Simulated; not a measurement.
**LiF (Fm-3m): V_Li-Cl_F, q = +1**

Wanted: the geometry of V_Li-Cl_F at charge +1 in LiF (Fm-3m), and the states that it brings. We take a cell of 54 host atoms with 1 site emptied and Cl put on another atom's site.

Calculated with an electronic-structure code; plane-wave PAW DFT, PBEsol; relaxation and single points of a defect supercell at fixed charge in a uniform background.

### Step 1. The structure

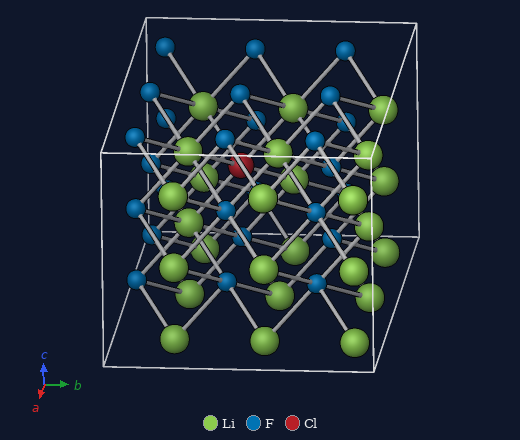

Start, viewed slightly off an axis; lithium green, fluorine blue, chlorine red.

The cell holds 53 atoms: 26 Li, 26 F and 1 Cl. Cell: a = 8.499 Å, b = 8.499 Å, c = 8.499 Å, α = 60.0°, β = 60.0°, γ = 60.0°. It derives from LiF (space group Fm-3m). Nearest the centre at fractional (0.583, 0.583, 0.417): Cl28 at 1.00 Å, Li33 at 2.24 Å, Li45 at 2.24 Å, F32 at 2.24 Å, F44 at 2.24 Å, Li35 at 2.24 Å, Li47 at 2.24 Å, F46 at 2.24 Å. The cell carries charge +1.

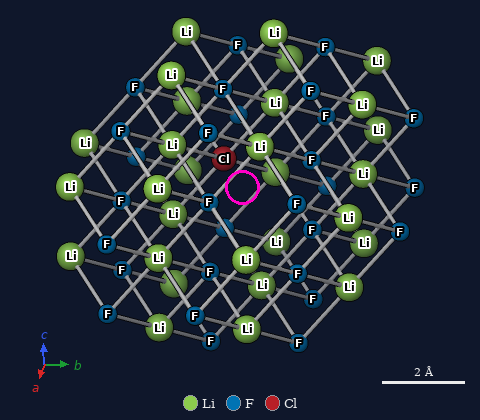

The atoms within 5 Å of the centre. A ring marks the centre wherever it is empty.

Coordinates:

```xyz
53
Lattice="0.0000 6.0099 6.0099 6.0099 0.0000 6.0099 6.0099 6.0099 0.0000" Properties=species:S:1:pos:R:3 pbc="T T T"
Li    0.0000    0.0000    0.0000
F     2.0033    2.0033    2.0033
Li    2.0033    2.0033    0.0000
F     4.0066    4.0066    2.0033
Li    4.0066    4.0066    0.0000
F     6.0099    6.0099    2.0033
Li    2.0033    0.0000    2.0033
F     4.0066    2.0033    4.0066
Li    4.0066    2.0033    2.0033
F     6.0099    4.0066    4.0066
Li    6.0099    4.0066    2.0033
F     8.0132    6.0099    4.0066
Li    4.0066    0.0000    4.0066
F     6.0099    2.0033    6.0099
Li    6.0099    2.0033    4.0066
F     8.0132    4.0066    6.0099
Li    8.0132    4.0066    4.0066
F    10.0165    6.0099    6.0099
Li    0.0000    2.0033    2.0033
F     2.0033    4.0066    4.0066
Li    2.0033    4.0066    2.0033
F     4.0066    6.0099    4.0066
Li    4.0066    6.0099    2.0033
F     6.0099    8.0132    4.0066
Li    2.0033    2.0033    4.0066
F     4.0066    4.0066    6.0099
Li    4.0066    4.0066    4.0066
Cl    6.0099    6.0099    6.0099
Li    6.0099    6.0099    4.0066
F     8.0132    8.0132    6.0099
Li    4.0066    2.0033    6.0099
F     6.0099    4.0066    8.0132
Li    6.0099    4.0066    6.0099
F     8.0132    6.0099    8.0132
Li    8.0132    6.0099    6.0099
F    10.0165    8.0132    8.0132
Li    0.0000    4.0066    4.0066
F     2.0033    6.0099    6.0099
Li    2.0033    6.0099    4.0066
F     4.0066    8.0132    6.0099
Li    4.0066    8.0132    4.0066
F     6.0099   10.0165    6.0099
Li    2.0033    4.0066    6.0099
F     4.0066    6.0099    8.0132
Li    4.0066    6.0099    6.0099
F     6.0099    8.0132    8.0132
Li    6.0099    8.0132    6.0099
F     8.0132   10.0165    8.0132
Li    4.0066    4.0066    8.0132
F     6.0099    6.0099   10.0165
F     8.0132    8.0132   10.0165
Li    8.0132    8.0132    8.0132
F    10.0165   10.0165   10.0165
```

Screening for the image-charge correction: ε∞ = 2.09, ε0 = 9.46, from a response run on this crystal (DFPT, PBEsol) at that run's own cell.

The cell's shortest repeat is 8.5 Å.

The run is spin-polarised, with the moment locked to 2 μB.

### Step 2. Geometry, PBEsol

Each atom starts 0.05 Å or so off its site in a random direction: a symmetric start keeps its symmetry, and would miss off-centre moves and Jahn–Teller distortions. Forces are taken at one point at (¼, ¼, ¼). The cell holds 1 electron fewer than the neutral one, with a uniform background that keeps it neutral on the whole. The moment is locked at 2 μB to get this spin state; other moments, where tried, are runs of their own.

Contents of qp1_M2.relax/input.yaml:

```yaml
crystal:
  lattice:
    - [0.0, 2.00329385, 2.00329385]
    - [2.00329385, 0.0, 2.00329385]
    - [2.00329385, 2.00329385, 0.0]
  atoms:
    - { symbol: Li, position: [0.0, 0.0, 0.0] }
    - { symbol: F, position: [0.5, 0.5, 0.5] }
  supercell: [3, 3, 3]
  defects: [{ vacancy: 50 }, { substitution: { at: 27, symbol: Cl } }]
total_charge: 1
basis:
  ecutwfc: 420
  xc_grid: 2
hamiltonian:
  xc: pbesol
  pseudopotentials: { kind: paw, paw: { folder: soft_1 }, xc_functional: pbe }
kpoints:
  mp_grid: { grid: [1, 1, 1], shift: [0.25, 0.25, 0.25] }
magnetization:
  spin_polarized: true
  initial_magnetization: 2
  spin_locking: { lock_magnetization: hard }
scf:
  occupations: { method: fixed }
  max_iter: 60
output:
  forces: true
  charged_corrections:
    epsilon: 2.09
    static_epsilon: 9.46
    defect_position: [0.583333, 0.583333, 0.416667]
relax:
  f_tol: 0.02
  max_steps: 80
  random_displacement: { amplitude: 0.05, seed: 462 }
checkpoint:
  write: "../qp1_M2.relax.run"
  compress: false
  write_wavefunctions: true
  write_every: 100000
```

On the command line:

```
$ dft run input.yaml --threads 4 --pin off --max-ram 7536MiB --backend cpu --events-out ev --progress --plain --runs-dir out
```

Numbers of over 12 decimals in the logs are rounded to 6 here.

Output:

```text
[... repeated set-up lines and file paths are left out, and long positions are rounded to six places ...]
Engine: dft, aarch64-unknown-linux-gnu
Pseudopotentials: kind: paw
Pseudopotential: Li, paw, valence charge 3, recommended cutoff 420 eV (normal), soft_1/Li.paw
Pseudopotential: F, paw, valence charge 7, recommended cutoff 420 eV (normal), soft_1/F.paw
Pseudopotential: Cl, paw, valence charge 7, recommended cutoff 420 eV (normal), soft_1/Cl.paw
Functional definition: PBEsol
  exchange = pbesol_x
  correlation = pbesol_c
Crystal: 53 atoms, lattice volume = 434.138 Å³
Basis set: ecut = 420 eV, 8441 PW (Γ), exchange–correlation on 120×120×120 points (8 copies of the dense FFT grid, shifted against one another)
Bands: 187, of which v1, the nominal top of the filled ones, is band 133 counted from 1 (132 counted from 0)
Symmetry: 1 space group operations
k-points: 1
Non-local potential: Li, projectors of the file, l = 0: 3, l = 1: 2, l = 2: 1
Non-local potential: F, projectors of the file, l = 0: 2, l = 1: 2, l = 2: 1
Non-local potential: Cl, projectors of the file, l = 0: 2, l = 1: 2, l = 2: 1
PAW form: soft (Blöchl's): semilocal exchange-correlation on the pseudo side does not see the compensation charge
PAW frozen core: F, regenerated for the run's functional, and the local potential with it (the file was generated under x = pbe(κ = 0.804, μ = 0.219515), c = pbe(β = 0.066725))
PAW frozen core: Cl, regenerated for the run's functional, and the local potential with it (the file was generated under x = pbe(κ = 0.804, μ = 0.219515), c = pbe(β = 0.066725))
PAW one-centre angular grid: Li, 110 points (default); XC on 64 Gauss nodes
PAW one-centre angular grid: F, 110 points (default); XC on 64 Gauss nodes
PAW one-centre angular grid: Cl, 110 points (default); XC on 64 Gauss nodes
Initial density: superposition of atomic densities (chi_scale 0.1, normalization cell, long waves kept (reshape's long-wave potential 0.16 eV rms))
Starting moments: Σ|m| = 2 μB on 53 of 53 sites
Initial wavefunctions: pseudopotential atomic-orbital guess
Functional: x = pbesol(κ = 0.804, μ = 0.123457), c = pbesol(β = 0.046)
SCF iter   1: F=—  HF=-27227.762195 eV  |F-HF|=—  |Δ(HF+E_count)|=         —  Δρ=5.75e-2 (↑2.78e-2 ↓5.75e-2)  dr2=2.47e1  dr2_m=2.03e0  M=2.000 μB ∫|m|=2.067 μB  β_m=0.30  ethr=3.10e-3  ⟨swp⟩=5.0  Hψ=1173  notcnv=0  defer=98
preconditioner: auto → Resta (q_TF=auto, 2.514 Å⁻¹)  ε∞=2.8  [insulator: Δε(μ)=0.052 eV  Ē_g=19.195 eV  n_scr=112 (ndim 8)  ℏωp=26.1 eV  f_vac=0.000  ε∞_Penn≈2.8]
spin=Collinear: Resta preconditioning applied to the charge; magnetization (m = ρ↑ − ρ↓) channel mixes plain (no charge-response kernel on spin).
SCF iter   2: F=—  HF=-27227.006423 eV  |F-HF|=—  |Δ(HF+E_count)|=   7.56e-1  Δρ=4.80e-2 (↑2.17e-2 ↓4.80e-2)  dr2=1.44e1  dr2_m=1.58e0  M=2.000 μB ∫|m|=2.090 μB  β_m=0.33  ethr=3.10e-3  ⟨swp⟩=2.5  Hψ=615  notcnv=0  defer=99
SCF iter   3: F=—  HF=-27227.264422 eV  |F-HF|=—  |Δ(HF+E_count)|=   2.58e-1  Δρ=3.39e-2 (↑1.68e-2 ↓3.39e-2)  dr2=7.53e0  dr2_m=6.75e-1  M=2.000 μB ∫|m|=2.085 μB  β_m=0.32  ethr=3.10e-3  ⟨swp⟩=2.0  Hψ=612  notcnv=0  defer=100
SCF iter   4: F=—  HF=-27227.447137 eV  |F-HF|=—  |Δ(HF+E_count)|=   1.83e-1  Δρ=2.60e-2 (↑9.34e-3 ↓2.60e-2)  dr2=4.33e0  dr2_m=5.44e-1  M=2.000 μB ∫|m|=2.135 μB  β_m=0.55  ethr=2.83e-3  ⟨swp⟩=2.0  Hψ=288  notcnv=0  defer=102
SCF iter   5: F=—  HF=-27228.533538 eV  |F-HF|=—  |Δ(HF+E_count)|=    1.09e0  Δρ=4.65e-2 (↑9.10e-3 ↓4.65e-2)  dr2=1.42e1  dr2_m=1.70e0  M=2.000 μB ∫|m|=2.189 μB  β_m=0.41  ethr=1.63e-3  ⟨swp⟩=2.5  Hψ=563  notcnv=0  defer=102  recentre
SCF iter   6: F=—  HF=-27227.671656 eV  |F-HF|=—  |Δ(HF+E_count)|=   8.62e-1  Δρ=3.36e-2 (↑5.78e-3 ↓3.36e-2)  dr2=6.21e0  dr2_m=9.46e-1  M=2.000 μB ∫|m|=2.149 μB  β_m=0.27  ethr=1.63e-3  ⟨swp⟩=2.5  Hψ=612  notcnv=0  defer=103
SCF iter   7: F=—  HF=-27227.329818 eV  |F-HF|=—  |Δ(HF+E_count)|=   3.42e-1  Δρ=1.89e-2 (↑2.25e-3 ↓1.89e-2)  dr2=1.80e0  dr2_m=3.37e-1  M=2.000 μB ∫|m|=2.136 μB  β_m=0.26  ethr=1.63e-3  ⟨swp⟩=2.0  Hψ=338  notcnv=0  defer=104
SCF iter   8: F=—  HF=-27227.251595 eV  |F-HF|=—  |Δ(HF+E_count)|=   7.82e-2  Δρ=1.30e-2 (↑1.83e-3 ↓1.30e-2)  dr2=8.82e-1  dr2_m=1.65e-1  M=2.000 μB ∫|m|=2.116 μB  β_m=0.26  ethr=6.77e-4  ⟨swp⟩=1.5  Hψ=283  notcnv=0  defer=95
SCF iter   9: F=—  HF=-27227.212041 eV  |F-HF|=—  |Δ(HF+E_count)|=   3.96e-2  Δρ=1.47e-2 (↑1.80e-3 ↓1.47e-2)  dr2=9.06e-1  dr2_m=2.18e-1  M=2.000 μB ∫|m|=2.124 μB  β_m=0.42  ethr=3.32e-4  ⟨swp⟩=2.0  Hψ=285  notcnv=0  defer=100
SCF iter  10: F=—  HF=-27227.252431 eV  |F-HF|=—  |Δ(HF+E_count)|=   4.04e-2  Δρ=1.27e-2 (↑1.61e-3 ↓1.27e-2)  dr2=7.39e-1  dr2_m=1.48e-1  M=2.000 μB ∫|m|=2.130 μB  β_m=0.33  ethr=3.32e-4  ⟨swp⟩=2.0  Hψ=285  notcnv=0  defer=102
SCF iter  11: F=—  HF=-27227.227882 eV  |F-HF|=—  |Δ(HF+E_count)|=   2.45e-2  Δρ=1.05e-2 (↑9.88e-4 ↓1.05e-2)  dr2=5.20e-1  dr2_m=1.08e-1  M=2.000 μB ∫|m|=2.128 μB  β_m=0.44  ethr=2.78e-4  ⟨swp⟩=1.0  Hψ=390  notcnv=0  defer=92
SCF iter  12: F=—  HF=-27227.205841 eV  |F-HF|=—  |Δ(HF+E_count)|=   2.20e-2  Δρ=4.36e-3 (↑5.62e-4 ↓4.36e-3)  dr2=9.31e-2  dr2_m=1.84e-2  M=2.000 μB ∫|m|=2.107 μB  β_m=0.39  ethr=1.95e-4  ⟨swp⟩=1.5  Hψ=284  notcnv=0  defer=93
SCF iter  13: F=—  HF=-27227.210133 eV  |F-HF|=—  |Δ(HF+E_count)|=   4.29e-3  Δρ=7.38e-3 (↑3.25e-4 ↓7.38e-3)  dr2=1.59e-1  dr2_m=5.41e-2  M=2.000 μB ∫|m|=2.119 μB  β_m=0.35  ethr=3.50e-5  ⟨swp⟩=2.0  Hψ=285  notcnv=0  defer=104
SCF iter  14: F=—  HF=-27227.208964 eV  |F-HF|=—  |Δ(HF+E_count)|=   1.17e-3  Δρ=5.44e-3 (↑3.86e-4 ↓5.44e-3)  dr2=1.11e-1  dr2_m=2.93e-2  M=2.000 μB ∫|m|=2.118 μB  β_m=0.26  ethr=3.50e-5  ⟨swp⟩=2.0  Hψ=285  notcnv=0  defer=100
SCF iter  15: F=—  HF=-27227.209704 eV  |F-HF|=—  |Δ(HF+E_count)|=   7.41e-4  Δρ=1.01e-2 (↑2.22e-4 ↓1.01e-2)  dr2=4.20e-1  dr2_m=9.99e-2  M=2.000 μB ∫|m|=2.126 μB  β_m=0.28  ethr=3.50e-5  ⟨swp⟩=1.5  Hψ=284  notcnv=0  defer=93  recentre
SCF iter  16: F=—  HF=-27227.209357 eV  |F-HF|=—  |Δ(HF+E_count)|=   3.47e-4  Δρ=8.24e-3 (↑1.96e-4 ↓8.24e-3)  dr2=2.97e-1  dr2_m=6.72e-2  M=2.000 μB ∫|m|=2.123 μB  β_m=0.19  ethr=3.50e-5  ⟨swp⟩=1.5  Hψ=284  notcnv=0  defer=92
SCF iter  17: F=—  HF=-27227.206968 eV  |F-HF|=—  |Δ(HF+E_count)|=   2.39e-3  Δρ=5.84e-3 (↑1.19e-4 ↓5.84e-3)  dr2=1.38e-1  dr2_m=3.40e-2  M=2.000 μB ∫|m|=2.116 μB  β_m=0.59  ethr=3.50e-5  ⟨swp⟩=1.0  Hψ=282  notcnv=0  defer=92
SCF iter  18: F=—  HF=-27227.206913 eV  |F-HF|=—  |Δ(HF+E_count)|=   5.49e-5  Δρ=6.32e-3 (↑1.11e-4 ↓6.32e-3)  dr2=1.65e-1  dr2_m=3.99e-2  M=2.000 μB ∫|m|=2.117 μB  β_m=0.38  ethr=3.50e-5  ⟨swp⟩=1.0  Hψ=282  notcnv=0  defer=92
[...]
relax step   7: F+E_penalty+E_count = -27230.03384476 eV  Δ(F+E_penalty+E_count) = -1.730e-1 eV  max|allowed force component| = 5.858e-1 eV/Å  Δτ_max = 0.1935 Å  (7 SCF iters, dr2 threshold 1.00e-4 eV, accepted)
relax step   8: F+E_penalty+E_count = -27230.15777662 eV  Δ(F+E_penalty+E_count) = -1.239e-1 eV  max|allowed force component| = 3.166e-1 eV/Å  Δτ_max = 0.1961 Å  (6 SCF iters, dr2 threshold 1.00e-4 eV, accepted)
relax step   9: F+E_penalty+E_count = -27230.23813021 eV  Δ(F+E_penalty+E_count) = -8.035e-2 eV  max|allowed force component| = 1.550e-1 eV/Å  Δτ_max = 0.1931 Å  (7 SCF iters, dr2 threshold 2.93e-5 eV, accepted)
relax step  10: F+E_penalty+E_count = -27230.28011872 eV  Δ(F+E_penalty+E_count) = -4.199e-2 eV  max|allowed force component| = 6.563e-2 eV/Å  Δτ_max = 0.0709 Å  (7 SCF iters, dr2 threshold 5.76e-6 eV, accepted)
relax step  11: F+E_penalty+E_count = -27230.28413777 eV  Δ(F+E_penalty+E_count) = -4.019e-3 eV  max|allowed force component| = 2.023e-2 eV/Å  Δτ_max = 0.0167 Å  (7 SCF iters, dr2 threshold 7.72e-7 eV, accepted)
SCF iter   1: F=—  HF=-27230.283593 eV  |F-HF|=—  |Δ(HF+E_count)|=         —  Δρ=4.34e-4 (↑2.58e-4 ↓4.34e-4)  dr2=7.91e-4  dr2_m=1.36e-4  M=2.000 μB ∫|m|=2.096 μB  β_m=0.30  ethr=1.98e-6  ⟨swp⟩=4.5  Hψ=648  notcnv=0  defer=104
SCF iter   2: F=—  HF=-27230.283690 eV  |F-HF|=—  |Δ(HF+E_count)|=   9.66e-5  Δρ=2.64e-4 (↑1.86e-4 ↓2.64e-4)  dr2=2.82e-4  dr2_m=4.89e-5  M=2.000 μB ∫|m|=2.096 μB  β_m=0.47  ethr=2.97e-7  ⟨swp⟩=1.5  Hψ=391  notcnv=0  defer=104
SCF iter   3: F=—  HF=-27230.283827 eV  |F-HF|=—  |Δ(HF+E_count)|=   1.37e-4  Δρ=1.28e-4 (↑7.36e-5 ↓1.28e-4)  dr2=8.87e-5  dr2_m=1.20e-5  M=2.000 μB ∫|m|=2.096 μB  β_m=0.49  ethr=1.06e-7  ⟨swp⟩=2.0  Hψ=478  notcnv=0  defer=98
SCF iter   4: F=—  HF=-27230.284418 eV  |F-HF|=—  |Δ(HF+E_count)|=   5.91e-4  Δρ=2.08e-5 (↑1.52e-5 ↓2.08e-5)  dr2=3.01e-6  dr2_m=3.19e-7  M=2.000 μB ∫|m|=2.096 μB  β_m=0.60  ethr=3.34e-8  ⟨swp⟩=2.0  Hψ=480  notcnv=0  defer=98
SCF iter   5: F=—  HF=-27230.284418 eV  |F-HF|=—  |Δ(HF+E_count)|=   3.04e-7  Δρ=8.76e-6 (↑7.10e-6 ↓8.76e-6)  dr2=5.19e-7  dr2_m=3.69e-8  M=2.000 μB ∫|m|=2.096 μB  β_m=0.62  ethr=1.13e-9  ⟨swp⟩=2.0  Hψ=465  notcnv=0  defer=98
iter 6 did not close the SCF: its close was put off for a magnetic moment that had not settled (scf_convergence_deferred on its scf_iter line)
SCF iter   6: F=-27230.284418 eV  HF=-27230.284418 eV  |F-HF|=2.29e-8  |Δ(HF+E_count)|=   1.25e-7  Δρ=2.29e-6 (↑2.04e-6 ↓2.29e-6)  dr2=4.64e-8  dr2_m=2.95e-9  M=2.000 μB ∫|m|=2.096 μB  β_m=0.77  ethr=3.76e-11  ⟨swp⟩=4.0  Hψ=1064  notcnv=0
SCF iter   7: F=-27230.284418 eV  HF=-27230.284418 eV  |F-HF|=1.71e-8  |Δ(HF+E_count)|=   3.82e-8  Δρ=1.74e-6 (↑1.18e-6 ↓1.74e-6)  dr2=2.30e-8  dr2_m=7.53e-10  M=2.000 μB ∫|m|=2.096 μB  ethr=1.74e-11  ⟨swp⟩=2.0  Hψ=990  notcnv=0
SCF 12 converged in 7 iterations: F = -27230.284418 eV  dr2 = 2.30e-8
relax step  12: F+E_penalty+E_count = -27230.28441795 eV  Δ(F+E_penalty+E_count) = -2.802e-4 eV  max|allowed force component| = 1.283e-2 eV/Å  Δτ_max = 0.0078 Å  (7 SCF iters, accepted)
NSCF: frozen V_eff on 1 k-points
the band table was solved once a step of the walk had ended and its energy, with any forces and stress, was formed, with the checks that follow a solve (1881 applications of the Hamiltonian). They found nothing against the state; [...]
SCF converged after 7 iterations
Stability checked in part: among states of this total moment the steps that led to this state did not find it unstable. No probe was made; neither looks for a lower state of another moment (fixed_total_moment; see scf.lower_state_search)
Magnetization: 2.0000 μB (134.0000 up, 132.0000 down)
Absolute magnetization: 2.0961 μB (∫|ρ↑−ρ↓|, with the PAW one-centre terms)
Spin contamination: 0.0029 ħ² per cell (⟨S²⟩ above its minimum at these occupations)
Per-site moments (μB) at R_I (Å): [(-2.8871354256985307e-5, 0.774869), (0.00271553, 0.812553), (-1.5324732318467065e-5, 0.821923), [... 50 left out ...]
Free energy (F): -27230.284418 eV
Harris-Foulkes:  -27230.284418 eV  (|F-HF|=1.71e-8)
Internal energy: -27230.284418 eV  (E = F + TS)
E sigma→0 (E₀):  -27230.284418 eV
Fermi energy:    1.923503 (↑ 1.923503, ↓ 1.828709) eV
--- Per-component energies (eV) ---
  E_band       = -3009.958655
  E_kinetic    = 5750.679472
  E_local      = -17265.035336  (includes V_loc(G=0)·N_el)
  E_nonlocal   = 1803.883785
  E_hartree    = 6006.627484
  E_xc         = -2329.762853
  E_vxc        = -2988.216674  (∫ρ·V_xc dr)
  E_paw        = -6383.118882  (= ΣΔE_a)
  E_vpaw       = -2324.546500  (= ΣTr[D̂ρ^β])
  E_aug_tail   = 0.025466  (compensation charges beyond the density's cutoff)
  E_ewald      = -14814.765496
  E_core_change = 1.181941  (= ΣΔE_core)
  E_smearing   = -0.000000  (= −TS)
  E_closure    = -0.000000  (closes the sum)
  E_deformation_potential = 15.703928  (in the stress; not in F)
  Σ components = -27230.284418   (vs F -27230.284418, Δ=0.00e0)
--- Forces (eV/Å), atoms counted from 1 ---
  atom   1  Li    -0.00223001    -0.00256306     0.00807310
  atom   2  F     -0.00133012    -0.00026689     0.00136142
  [... 23 atoms left out ...]
  atom  26  F     -0.00089695    -0.00051567     0.00277320
  [... 1 atom left out ...]
  atom  28  Cl     0.00597856     0.00538577     0.00483310
  [... 3 atoms left out ...]
  atom  32  F     -0.00167944     0.00418236     0.00172650
  atom  33  Li     0.00528453    -0.00080990    -0.00519755
  atom  34  F      0.00000408     0.00410981     0.00199793
  atom  35  Li     0.00230601    -0.00352828     0.00027198
  [... 8 atoms left out ...]
  atom  44  F     -0.00950718    -0.00191633     0.00535897
  atom  45  Li     0.00182357     0.00529965    -0.00179757
  atom  46  F      0.00453909    -0.01282769    -0.00143552
  atom  47  Li    -0.00373036     0.00509908    -0.00336656
  [... 6 atoms left out ...]
  max |Σ_I F_I| component: 2.19e-5 eV/Å
--- Charged-cell corrections in eV (Makov–Payne, q = +1.000 e, ε = 9.460) ---
  F (periodic)     = -27230.284418  (uncorrected; the corrections below are reported, never added to it)
  E_corr1          = +0.290309  (monopole, q²α_M/2εL)
  F Makov-Payne    = -27229.994109  (F + E_corr1; no measured alignment; for a localised charge, not one spread in a band: unchecked)
  no potential alignment in this run, which stands beside a crystal: run the host's input off dft write-host-input, and read the two finished runs by dft place-levels (neither reads a slab, a wire or a sheet, whose cell leaves a vacuum)
--- Band table (eV) ---
  k-point 0 ↑: bands = ["-39.0779", "-39.0702", "-39.0697", "-39.0647", [... 179 left out ...] "18.3961", "18.4635", "18.6019", "18.6976"]
  k-point 0 ↓: bands = ["-39.0786", "-39.0711", "-39.0704", "-39.0656", [... 179 left out ...] "18.4270", "18.5203", "18.6433", "18.7351"]
--- Relaxed structure (12 steps of the walk, 12 accepted, 0 SCFs on fresh bases) ---
  F+E_penalty+E_count = -27230.28441795 eV   max|allowed force component| = 1.283e-2 eV/Å
  atoms:
    - { symbol: Li, position: [-0.004011, -0.003904, 0.004320] }
    - { symbol: F, position: [0.164762, 0.164964, 0.167382] }
    [... 23 atoms left out ...]
    - { symbol: F, position: [0.499239, 0.499371, 0.172311] }
    [... 1 atom left out ...]
    - { symbol: Cl, position: [0.610527, 0.610629, 0.389184] }
    [... 3 atoms left out ...]
    - { symbol: F, position: [0.482925, 0.844692, 0.154801] }
    - { symbol: Li, position: [0.309269, 0.678067, 0.321666] }
    - { symbol: F, position: [0.482581, 0.845292, 0.518074] }
    - { symbol: Li, position: [0.309433, 0.678637, 0.691051] }
    [... 8 atoms left out ...]
    - { symbol: F, position: [0.844353, 0.483106, 0.155041] }
    - { symbol: Li, position: [0.677899, 0.309247, 0.321732] }
    - { symbol: F, position: [0.845427, 0.482619, 0.518134] }
    - { symbol: Li, position: [0.678594, 0.309664, 0.690934] }
    [... 6 atoms left out ...]
```

It took 86 s on 4 threads of Arm Neoverse V2, shared host; peak memory 1.2 GiB; 5.5 min of CPU time.

[end of part 1 of 2]

[Logs are printed without paths, hosts, clocks, repeated set-up lines and the standing remarks that a program may print on its own settings, such as how far it seeks lower states.]

[Hosts, paths, dates, database ids (printed as entryN), source tags and the programs' standing remarks are cut or masked in the printed files.]

[A defect's name tells the site on which it was built; relaxed atoms can leave that site.]

[For some hosts the program warned that the k-mesh of the response run may be too coarse for force constants and the static dielectric constant; such warnings are not shown here.]
